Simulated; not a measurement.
# LaSi2Rh3: elastic constants, part 4 of 4

This session takes LaSi2Rh3 and sets out to relax the cell, tighten the relaxation for response calculations and compute the elastic constants.

DFT PBEsol, scalar-relativistic, plane waves, PAW. Earlier steps stand in the parts before.

### 5 Strained cells: the elastic tensor

File input.yaml:

```yaml
crystal:
  lattice:
    - [-3.5626200168, 4.8588442298, 2.7946061921]
    - [3.5626200168, -4.8588442298, 2.7946061921]
    - [3.5626200168, 4.8588442298, -2.7946061921]
  atoms:
    - { symbol: La, position: [0.0379405882, 0.7879405882, 0.25] }
    - { symbol: La, position: [0.9620594118, 0.2120594118, 0.75] }
    - { symbol: Si, position: [0.3811873851, 0.3024100061, 0.0787773789] }
    - { symbol: Si, position: [0.6188126149, 0.6975899939, 0.9212226211] }
    - { symbol: Si, position: [0.2763673728, 0.6975899939, 0.5787773789] }
    - { symbol: Si, position: [0.7236326272, 0.3024100061, 0.4212226211] }
    - { symbol: Rh, position: [0.5, 0.2161735097, 0.7161735097] }
    - { symbol: Rh, position: [0.0, 0.2161735097, 0.2161735097] }
    - { symbol: Rh, position: [0.5, 0.7838264903, 0.2838264903] }
    - { symbol: Rh, position: [0.0, 0.7838264903, 0.7838264903] }
    - { symbol: Rh, position: [0.5, 0.0, 0.0] }
    - { symbol: Rh, position: [0.5, 0.5, 0.5] }
basis:
  ecutwfc: 420
kpoints:
  mp_grid: { grid: [8, 8, 8] }
hamiltonian:
  xc: pbesol
scf:
  occupations: { method: fermi_dirac, width: 0.15 }
output:
  forces: true
  stress: true
  eigenvalues: true
elastic:
  mode: relaxed_ion
  amplitude: 0.005
  stencil: two_point
```

Started as:

```bash
dft run input.yaml --threads 4 --pin off --max-ram 10240MiB --backend cpu --events-out ev --progress --plain --runs-dir out
```

Log:

```text
Warning: RAYON_NUM_THREADS=4 ignored (pool sized by the plan → 4); use --threads N
band count auto-derived: 91 (N_el = 140.0; filled up to band 70; 84 by the electrons, moments and atoms)
Engine: dft, x86_64-unknown-linux-gnu
Pseudopotentials: kind: paw
Pseudopotential: La, paw, valence charge 11, recommended cutoff 420 eV (normal), La.paw
Pseudopotential: Si, paw, valence charge 4, recommended cutoff 420 eV (normal), Si.paw
Pseudopotential: Rh, paw, valence charge 17, recommended cutoff 420 eV (normal), Rh.paw
Functional definition: PBEsol
  exchange = pbesol_x
  correlation = pbesol_c
Crystal: 12 atoms, lattice volume = 193.501 Å³
Basis set: ecut = 420 eV, 3779 PW (Γ), exchange–correlation on 90×90×90 points (8 copies of the dense FFT grid, shifted against one another)
Bands: 91, of which v1, the nominal top of the filled ones, is band 70 counted from 1 (69 counted from 0)
Symmetry: 8 space group operations
Space group: Imma (ITA 74), of the structure as read, at distance tolerance 5.8e-5 Å
k-points: 95 of 512
Non-local potential: La, projectors of the file, l = 0: 3, l = 1: 2, l = 2: 2, l = 3: 3
Non-local potential: Si, projectors of the file, l = 0: 2, l = 1: 2, l = 2: 2
Non-local potential: Rh, projectors of the file, l = 0: 3, l = 1: 2, l = 2: 2, l = 3: 1
PAW form: soft (Blöchl's): semilocal exchange-correlation on the pseudo side does not see the compensation charge
PAW frozen core: La, regenerated for the run's functional, and the local potential with it (the file was generated under x = pbe(κ = 0.804, μ = 0.2195149727645171), c = pbe(β = 0.06672455060314922))
PAW frozen core: Si, regenerated for the run's functional, and the local potential with it (the file was generated under x = pbe(κ = 0.804, μ = 0.2195149727645171), c = pbe(β = 0.06672455060314922))
PAW frozen core: Rh, regenerated for the run's functional, and the local potential with it (the file was generated under x = pbe(κ = 0.804, μ = 0.2195149727645171), c = pbe(β = 0.06672455060314922))
PAW one-centre angular grid: La, 590 points (default); XC on 64 Gauss nodes
PAW one-centre angular grid: Si, 110 points (default); XC on 64 Gauss nodes
PAW one-centre angular grid: Rh, 590 points (default); XC on 64 Gauss nodes
Initial density: superposition of atomic densities (neutral atoms: chi_scale 0, normalization atom), corrected by the library's trained network
Initial wavefunctions: pseudopotential atomic-orbital guess
Functional: x = pbesol(κ = 0.804, μ = 0.12345679012345678), c = pbesol(β = 0.046)
SCF iter   1: F=—  HF=-52854.267202 eV  |F-HF|=—  |Δ(HF+E_count)|=         —  Δρ=8.09e-3  dr2=1.42e-1  ethr=1.77e-3  ⟨swp⟩=5.5  Hψ=30930  notcnv=0
preconditioner: auto → Kerker (q_TF=auto, 2.585 Å⁻¹)  [metal: Δε(μ)=0.008 eV  Ē_g=7.455 eV  σ=0.150 eV  W_gap=0.01  n_scr=54 (ndim 8)  ℏωp=25.0 eV  f_vac=0.000  D(μ)=2.92/eV (n_scr^D=14)]
SCF iter   2: F=—  HF=-52854.245776 eV  |F-HF|=—  |Δ(HF+E_count)|=   2.14e-2  Δρ=3.15e-3  dr2=1.93e-2  ethr=1.01e-4  ⟨swp⟩=2.1  Hψ=10881  notcnv=0
SCF iter   3: F=—  HF=-52854.242647 eV  |F-HF|=—  |Δ(HF+E_count)|=   3.13e-3  Δρ=7.83e-4  dr2=9.69e-4  ethr=1.38e-5  ⟨swp⟩=2.0  Hψ=11016  notcnv=0
SCF iter   4: F=—  HF=-52854.242461 eV  |F-HF|=—  |Δ(HF+E_count)|=   1.86e-4  Δρ=1.50e-4  dr2=6.35e-5  ethr=6.92e-7  ⟨swp⟩=2.0  Hψ=13651  notcnv=0
SCF iter   5: F=—  HF=-52854.242452 eV  |F-HF|=—  |Δ(HF+E_count)|=   8.93e-6  Δρ=4.32e-5  dr2=3.91e-6  ethr=4.53e-8  ⟨swp⟩=2.0  Hψ=14303  notcnv=0
SCF iter   6: F=—  HF=-52854.242327 eV  |F-HF|=—  |Δ(HF+E_count)|=   1.25e-4  Δρ=1.12e-5  dr2=2.34e-7  ethr=2.79e-9  ⟨swp⟩=2.0  Hψ=14257  notcnv=0
SCF iter   7: F=—  HF=-52854.242327 eV  |F-HF|=—  |Δ(HF+E_count)|=   1.74e-8  Δρ=3.84e-6  dr2=3.46e-8  ethr=1.67e-10  ⟨swp⟩=2.1  Hψ=13802  notcnv=0
SCF iter   8: F=—  HF=-52854.242327 eV  |F-HF|=—  |Δ(HF+E_count)|=   4.77e-9  Δρ=1.19e-6  dr2=3.07e-9  ethr=2.47e-11  ⟨swp⟩=2.0  Hψ=13817  notcnv=0
SCF iter   9: F=—  HF=-52854.242327 eV  |F-HF|=—  |Δ(HF+E_count)|=  4.29e-10  Δρ=3.85e-7  dr2=2.96e-10  ethr=2.20e-12  ⟨swp⟩=2.1  Hψ=13474  notcnv=0
SCF iter  10: F=—  HF=-52854.242327 eV  |F-HF|=—  |Δ(HF+E_count)|=  3.64e-11  Δρ=1.76e-7  dr2=2.56e-11  ethr=2.11e-13 (applied; sched 1.00e-12)  ⟨swp⟩=2.0  Hψ=14801  notcnv=0
SCF iter  11: F=—  HF=-52854.242327 eV  |F-HF|=—  |Δ(HF+E_count)|=  1.46e-11  Δρ=3.00e-8  dr2=2.59e-12  ethr=1.83e-14 (applied; sched 1.00e-12)  ⟨swp⟩=2.1  Hψ=14813  notcnv=0
SCF iter  12: F=—  HF=-52854.242327 eV  |F-HF|=—  |Δ(HF+E_count)|=    0.00e0  Δρ=1.69e-8  dr2=2.98e-13  ethr=1.85e-15 (applied; sched 1.00e-12)  ⟨swp⟩=2.0  Hψ=13892  notcnv=0
SCF iter  13: F=-52854.242327 eV  HF=-52854.242327 eV  |F-HF|=1.46e-11  |Δ(HF+E_count)|=    0.00e0  Δρ=6.47e-9  dr2=7.23e-14  ethr=1.00e-12  ⟨swp⟩=4.4  Hψ=29262  notcnv=0
the search or the solves at the SCF's close seem to have found levels that the self-consistency loop had missed (the run counts 1). By its estimate they hold 3.65e-11 electrons. The energies and the density leave them out; if the run goes on with those levels, later outputs use occupations computed again with them
SCF 1 converged in 13 iterations: F = -52854.242327 eV  dr2 = 7.23e-14
relax step   1: F+E_penalty+E_count = -52854.24232699 eV  Δ(F+E_penalty+E_count) = +0.000e0 eV  max|allowed force component| = 2.368e-4 eV/Å  Δτ_max = 0.0000 Å  (13 SCF iters, accepted)
[... from here on, the SCF cycles and remarks between the steps are left out, and one step in 2 is shown ...]
relax step   2: F+E_penalty+E_count = -52854.24232701 eV  Δ(F+E_penalty+E_count) = -1.481e-8 eV  max|allowed force component| = 8.640e-5 eV/Å  Δτ_max = 0.0000 Å  (9 SCF iters, accepted)
relax step   1: F+E_penalty+E_count = -52854.23681439 eV  Δ(F+E_penalty+E_count) = +0.000e0 eV  max|allowed force component| = 2.411e-2 eV/Å  Δτ_max = 0.0000 Å  (13 SCF iters, accepted)
relax step   3: F+E_penalty+E_count = -52854.23715194 eV  Δ(F+E_penalty+E_count) = -1.420e-5 eV  max|allowed force component| = 1.358e-3 eV/Å  Δτ_max = 0.0009 Å  (9 SCF iters, accepted)
relax step   5: F+E_penalty+E_count = -52854.23715240 eV  Δ(F+E_penalty+E_count) = -1.113e-9 eV  max|allowed force component| = 3.709e-6 eV/Å  Δτ_max = 0.0000 Å  (9 SCF iters, accepted)
relax step   2: F+E_penalty+E_count = -52854.23716146 eV  Δ(F+E_penalty+E_count) = -3.366e-4 eV  max|allowed force component| = 2.309e-3 eV/Å  Δτ_max = 0.0036 Å  (10 SCF iters, accepted)
relax step   4: F+E_penalty+E_count = -52854.23716272 eV  Δ(F+E_penalty+E_count) = -2.074e-9 eV  max|allowed force component| = 4.439e-6 eV/Å  Δτ_max = 0.0000 Å  (10 SCF iters, accepted)
relax step   2: F+E_penalty+E_count = -52854.23764847 eV  Δ(F+E_penalty+E_count) = -9.323e-5 eV  max|allowed force component| = 4.083e-3 eV/Å  Δτ_max = 0.0017 Å  (10 SCF iters, accepted)
relax step   4: F+E_penalty+E_count = -52854.23765353 eV  Δ(F+E_penalty+E_count) = -2.406e-7 eV  max|allowed force component| = 1.459e-5 eV/Å  Δτ_max = 0.0001 Å  (8 SCF iters, accepted)
relax step   2: F+E_penalty+E_count = -52854.23777861 eV  Δ(F+E_penalty+E_count) = -9.432e-5 eV  max|allowed force component| = 5.798e-4 eV/Å  Δτ_max = 0.0018 Å  (10 SCF iters, accepted)
relax step   1: F+E_penalty+E_count = -52854.23760436 eV  Δ(F+E_penalty+E_count) = +0.000e0 eV  max|allowed force component| = 1.975e-2 eV/Å  Δτ_max = 0.0000 Å  (12 SCF iters, accepted)
relax step   3: F+E_penalty+E_count = -52854.23768365 eV  Δ(F+E_penalty+E_count) = -4.877e-6 eV  max|allowed force component| = 2.997e-4 eV/Å  Δτ_max = 0.0006 Å  (9 SCF iters, accepted)
relax step   5: F+E_penalty+E_count = -52854.23768368 eV  Δ(F+E_penalty+E_count) = -3.031e-8 eV  max|allowed force component| = 1.140e-6 eV/Å  Δτ_max = 0.0000 Å  (11 SCF iters, accepted)
relax step   2: F+E_penalty+E_count = -52854.23780798 eV  Δ(F+E_penalty+E_count) = -8.158e-5 eV  max|allowed force component| = 1.378e-3 eV/Å  Δτ_max = 0.0017 Å  (10 SCF iters, accepted)
relax step   4: F+E_penalty+E_count = -52854.23780836 eV  Δ(F+E_penalty+E_count) = +1.107e-8 eV  max|allowed force component| = 2.329e-4 eV/Å  Δτ_max = 0.0000 Å  (10 SCF iters, rejected (line search))
relax step   1: F+E_penalty+E_count = -52854.24063071 eV  Δ(F+E_penalty+E_count) = +0.000e0 eV  max|allowed force component| = 9.374e-3 eV/Å  Δτ_max = 0.0000 Å  (12 SCF iters, accepted)
relax step   3: F+E_penalty+E_count = -52854.24066574 eV  Δ(F+E_penalty+E_count) = -3.563e-6 eV  max|allowed force component| = 5.670e-4 eV/Å  Δτ_max = 0.0004 Å  (8 SCF iters, accepted)
relax step   5: F+E_penalty+E_count = -52854.24066583 eV  Δ(F+E_penalty+E_count) = -4.708e-9 eV  max|allowed force component| = 4.733e-7 eV/Å  Δτ_max = 0.0000 Å  (11 SCF iters, accepted)
relax step   2: F+E_penalty+E_count = -52854.24066578 eV  Δ(F+E_penalty+E_count) = -3.507e-5 eV  max|allowed force component| = 5.151e-4 eV/Å  Δτ_max = 0.0016 Å  (9 SCF iters, accepted)
relax step   4: F+E_penalty+E_count = -52854.24066583 eV  Δ(F+E_penalty+E_count) = -3.114e-9 eV  max|allowed force component| = 1.617e-5 eV/Å  Δτ_max = 0.0000 Å  (11 SCF iters, accepted)
relax step   2: F+E_penalty+E_count = -52854.24107717 eV  Δ(F+E_penalty+E_count) = -7.067e-6 eV  max|allowed force component| = 7.604e-3 eV/Å  Δτ_max = 0.0021 Å  (11 SCF iters, accepted)
relax step   4: F+E_penalty+E_count = -52854.24109079 eV  Δ(F+E_penalty+E_count) = -5.838e-8 eV  max|allowed force component| = 7.687e-5 eV/Å  Δτ_max = 0.0001 Å  (8 SCF iters, accepted)
relax step   1: F+E_penalty+E_count = -52854.24107011 eV  Δ(F+E_penalty+E_count) = +0.000e0 eV  max|allowed force component| = 1.235e-2 eV/Å  Δτ_max = 0.0000 Å  (12 SCF iters, accepted)
relax step   3: F+E_penalty+E_count = -52854.24109079 eV  Δ(F+E_penalty+E_count) = -2.634e-8 eV  max|allowed force component| = 8.281e-5 eV/Å  Δτ_max = 0.0001 Å  (12 SCF iters, accepted)
relax step   1: F+E_penalty+E_count = -52854.24114315 eV  Δ(F+E_penalty+E_count) = +0.000e0 eV  max|allowed force component| = 1.084e-2 eV/Å  Δτ_max = 0.0000 Å  (12 SCF iters, accepted)
relax step   3: F+E_penalty+E_count = -52854.24117838 eV  Δ(F+E_penalty+E_count) = -3.772e-6 eV  max|allowed force component| = 9.940e-4 eV/Å  Δτ_max = 0.0003 Å  (8 SCF iters, accepted)
relax step   1: F+E_penalty+E_count = -52854.24114315 eV  Δ(F+E_penalty+E_count) = +0.000e0 eV  max|allowed force component| = 1.084e-2 eV/Å  Δτ_max = 0.0000 Å  (12 SCF iters, accepted)
relax step   3: F+E_penalty+E_count = -52854.24117864 eV  Δ(F+E_penalty+E_count) = -6.952e-8 eV  max|allowed force component| = 8.379e-5 eV/Å  Δτ_max = 0.0001 Å  (11 SCF iters, accepted)
relax step   5: F+E_penalty+E_count = -52854.24117864 eV  Δ(F+E_penalty+E_count) = -6.039e-10 eV  max|allowed force component| = 3.279e-6 eV/Å  Δτ_max = 0.0000 Å  (10 SCF iters, accepted)
[... 13 lines left out ...]
SCF 69 converged in 8 iterations: F = -52854.241179 eV  dr2 = 1.93e-15
SCF converged after 14 iterations
Free energy (F): -52854.242327 eV
Harris-Foulkes:  -52854.242327 eV  (|F-HF|=7.28e-12)
Internal energy: -52854.006463 eV  (E = F + TS)
E sigma→0 (E₀):  -52854.124395 eV
Entropy (-TS):   -0.235864 eV (-19.655 meV/atom)
Fermi energy:    16.902657 eV
--- Per-component energies (eV) ---
  E_band       = -855.568343
  E_kinetic    = 4020.527935
  E_local      = -14131.969242  (includes V_loc(G=0)·N_el)
  E_nonlocal   = 2436.044070
  E_hartree    = 5383.532980
  E_xc         = -1834.015884
  E_vxc        = -2169.317621  (∫ρ·V_xc dr)
  E_paw        = -33801.214445  (= ΣΔE_a)
  E_vpaw       = -1777.924581  (= ΣTr[D̂ρ^β])
  E_aug_tail   = 0.005136  (compensation charges beyond the density's cutoff)
  E_ewald      = -14929.039473
  E_core_change = 2.122460  (= ΣΔE_core)
  E_smearing   = -0.235864  (= −TS)
  E_closure    = 0.000000  (closes the sum)
  Σ components = -52854.242327   (vs F -52854.242327, Δ=0.00e0)
--- Forces (eV/Å), atoms counted from 1 ---
  atom   1  La    -0.00000000     0.00000000     0.00003463
  atom   2  La     0.00000000     0.00000000    -0.00003463
  atom   3  Si     0.00000000     0.00002220    -0.00002663
  atom   4  Si    -0.00000000    -0.00002220     0.00002663
  atom   5  Si    -0.00000000     0.00002220     0.00002663
  atom   6  Si     0.00000000    -0.00002220    -0.00002663
  atom   7  Rh    -0.00000739    -0.00000000     0.00000000
  atom   8  Rh    -0.00000739     0.00000000    -0.00000000
  atom   9  Rh     0.00000739    -0.00000000    -0.00000000
  atom  10  Rh     0.00000739     0.00000000     0.00000000
  atom  11  Rh    -0.00000000     0.00000000    -0.00000000
  atom  12  Rh    -0.00000000     0.00000000     0.00000000
  max |Σ_I F_I| component: 2.77e-17 eV/Å
--- Stress (GPa, compression-positive) ---
       -0.006879      -0.000000      -0.000000
       -0.000000       0.002226       0.000000
       -0.000000       0.000000       0.001984
  P = ⅓ Tr σ = -0.0009 GPa (-0.009 kbar)
--- Band table (eV; the first three rows and the last of 95) ---
[... 4 lines left out ...]
--- Elastic constants: 6 strain directions × 2 members + reference (group order 8) ---
  dense FFT box of the reference and of every strained cell: 45×45×45
  strains applied: 11, 22, 33, 23, 13, 12; error gains: componentwise 1.00 (the most a stress slope's error grows in a printed constant), spectral 1.00 (1 for all six strains in a standard setting)
  reference relaxed by the batch: 3 steps; max|allowed force component| 2.37e-4 eV/Å at the deck's positions, 3.46e-5 at the last accepted step, 3.46e-5 by the solve of record
  largest displacement 2.8e-5 Å; the constants are those of the deck's cell at these positions:
  atoms:
    - { symbol: La, position: [0.03793641550322169, 0.7879364155032216, 0.25000000000000006] }
    - { symbol: La, position: [0.9620635844967783, 0.21206358449677834, 0.75] }
    - { symbol: Si, position: [0.3811816519014876, 0.3024060969369167, 0.0787755549645709] }
    - { symbol: Si, position: [0.6188183480985122, 0.6975939030630832, 0.9212244450354289] }
    - { symbol: Si, position: [0.27636945802765417, 0.6975939030630833, 0.5787755549645709] }
    - { symbol: Si, position: [0.7236305419723457, 0.3024060969369167, 0.4212244450354291] }
    - { symbol: Rh, position: [0.49999999999999994, 0.21617330936428159, 0.7161733093642815] }
    - { symbol: Rh, position: [1.4527339342372406e-23, 0.2161733093642815, 0.2161733093642815] }
    - { symbol: Rh, position: [0.5, 0.7838266906357184, 0.2838266906357184] }
    - { symbol: Rh, position: [1.4527339342313496e-23, 0.7838266906357183, 0.7838266906357183] }
    - { symbol: Rh, position: [0.5, 2.7755575615628914e-17, 0.0] }
    - { symbol: Rh, position: [0.5, 0.5, 0.49999999999999994] }
  C = ∂σ_k/∂η_j (tension-positive GPa; Voigt order 11 22 33 23 13 12):
       342.645    112.101    123.847     -0.000     -0.000     -0.000
       112.116    305.776     95.583     -0.000      0.000      0.000
       123.870     95.602    304.131      0.000      0.000     -0.000
        -0.000      0.000      0.000    110.521      0.000     -0.000
         0.000      0.000      0.000      0.000     82.191     -0.000
         0.000      0.000     -0.000      0.000      0.000     75.928
  reference stress σ⁰ (GPa):      0.007     -0.002     -0.002     -0.000      0.000      0.000
  C* (energy form; C + prestress term) asymmetry max|C*_kj − C*_jk| = 1.897e-2 GPa — a small one proves nothing (zero by symmetry where the batch's group is 432, −43m or m−3m); a large one is finite-difference/SCF noise where every solve meets its electron count
  moduli (Voigt/Reuss/Hill, GPa): K = 179.52/178.20/178.86   G = 95.13/92.92/94.03   E = 240.02   ν = 0.276
  mechanically stable: yes (min eigenvalue of sym C = 75.93 GPa)
  strain η (Voigt 11):  stress-route row diagonal C_11 = 342.65 GPa, energy-path curvature d²(F+E_count+ΔE)/dδ²/Ω₀ = 342.64 GPa
         δ    σ_11 (GPa)             F (eV)   n_scf  n_hpsi   n_pw
    -5.000e-3      -1.7326      -52854.2371524       8  124619   3788   relax 5 steps, max|allowed force component| 3.71e-6 eV/Å
     5.000e-3       1.6939      -52854.2371627       8  124864   3830   relax 4 steps, max|allowed force component| 4.44e-6 eV/Å
  strain η (Voigt 22):  stress-route row diagonal C_22 = 305.78 GPa, energy-path curvature d²(F+E_count+ΔE)/dδ²/Ω₀ = 305.77 GPa
         δ    σ_22 (GPa)             F (eV)   n_scf  n_hpsi   n_pw
    -5.000e-3      -1.5597      -52854.2376535       8  119549   3790   relax 4 steps, max|allowed force component| 1.46e-5 eV/Å
     5.000e-3       1.4981      -52854.2377787       8  123614   3826   relax 3 steps, max|allowed force component| 6.12e-6 eV/Å
  strain η (Voigt 33):  stress-route row diagonal C_33 = 304.13 GPa, energy-path curvature d²(F+E_count+ΔE)/dδ²/Ω₀ = 304.12 GPa
         δ    σ_33 (GPa)             F (eV)   n_scf  n_hpsi   n_pw
    -5.000e-3      -1.5538      -52854.2376837       8  124644   3790   relax 5 steps, max|allowed force component| 1.14e-6 eV/Å
     5.000e-3       1.4875      -52854.2378084       8  124227   3843   relax 5 steps, max|allowed force component| 3.97e-6 eV/Å
  strain η (Voigt 23):  stress-route row diagonal C_44 = 110.52 GPa, energy-path curvature d²(F+E_count+ΔE)/dδ²/Ω₀ = 110.54 GPa
         δ    σ_23 (GPa)             F (eV)   n_scf  n_hpsi   n_pw
    -5.000e-3      -0.5526      -52854.2406658      13  269279   3810   relax 5 steps, max|allowed force component| 4.73e-7 eV/Å
     5.000e-3       0.5526      -52854.2406658      13  267169   3810   relax 4 steps, max|allowed force component| 1.62e-5 eV/Å
  strain η (Voigt 13):  stress-route row diagonal C_55 = 82.19 GPa, energy-path curvature d²(F+E_count+ΔE)/dδ²/Ω₀ = 82.19 GPa
         δ    σ_13 (GPa)             F (eV)   n_scf  n_hpsi   n_pw
    -5.000e-3      -0.4110      -52854.2410908       8  196931   3806   relax 5 steps, max|allowed force component| 2.24e-5 eV/Å
     5.000e-3       0.4110      -52854.2410908       8  196822   3806   relax 4 steps, max|allowed force component| 1.32e-5 eV/Å
  strain η (Voigt 12):  stress-route row diagonal C_66 = 75.93 GPa, energy-path curvature d²(F+E_count+ΔE)/dδ²/Ω₀ = 75.94 GPa
         δ    σ_12 (GPa)             F (eV)   n_scf  n_hpsi   n_pw
    -5.000e-3      -0.3796      -52854.2411786       8  196899   3806   relax 4 steps, max|allowed force component| 2.03e-5 eV/Å
     5.000e-3       0.3796      -52854.2411786       8  196774   3806   relax 5 steps, max|allowed force component| 3.28e-6 eV/Å
```

It took 43 min on 4 threads of Intel Xeon Platinum 8259CL at 2.50GHz (Skylake/Cascade Lake), shared host; peak memory 2.6 GiB.

What follows for a polycrystal (Hill averages; density 8.647 g/cm³):

| quantity | value |
| --- | --- |
| bulk modulus B | 178.9 GPa |
| shear modulus G | 94.0 GPa |
| B/G | 1.90 |
| universal anisotropy index | 0.13 |
| sound speeds v_l, v_t | 5932, 3298 m/s |
| Debye temperature Θ | 433 K |

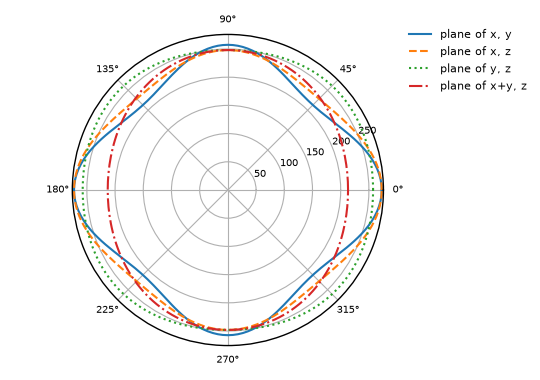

Young's modulus (GPa, as the radius) by direction in planes through the Cartesian axes; the angle runs from the first direction named to the second, and planes that repeat another are left out.

### 6 Outcome

What follows sums up all 4 parts. Changes of volume or cell count from the first structure of part 1.

```
                    quantity                                                                      value
 relaxed cell (conventional)  a = 7.125 Å, b = 9.718 Å, c = 5.589 Å, α = 90.00°, β = 90.00°, γ = 90.00°
        space group (0.01 Å)                                                              Imma (No. 74)
                      volume                                                              16.13 Å³/atom
 C11, C12, C44 (relaxed-ion)                                                          343, 112, 111 GPa
 C33, C13, C66 (relaxed-ion)                                                           304, 124, 76 GPa
B, G, E (Hill) (relaxed-ion)                                                           179, 94, 240 GPa
 Poisson ratio (relaxed-ion)                                                                       0.28
           Debye temperature                                                                      433 K
```

The cell shrank by 1.9 % in volume on relaxing. The tensor is positive definite (least eigenvalue 76 GPa), so the crystal resists every homogeneous strain. B/G = 1.90 lies over 1.75, which by Pugh's rule of thumb suggests ductile behaviour; Young's modulus ranges from about 213 to 273 GPa with direction. A measured Debye temperature of LaSi2Rh3 is 428 K (ceramic; “Giant crystal-electric-field effect and complex magnetic behavior in single-crystalline CeRh3Si2”, 2010, arxiv:1004.3858); the calculated 433 K misses it by +1.1 %. The runs treat La without spin-orbit coupling.
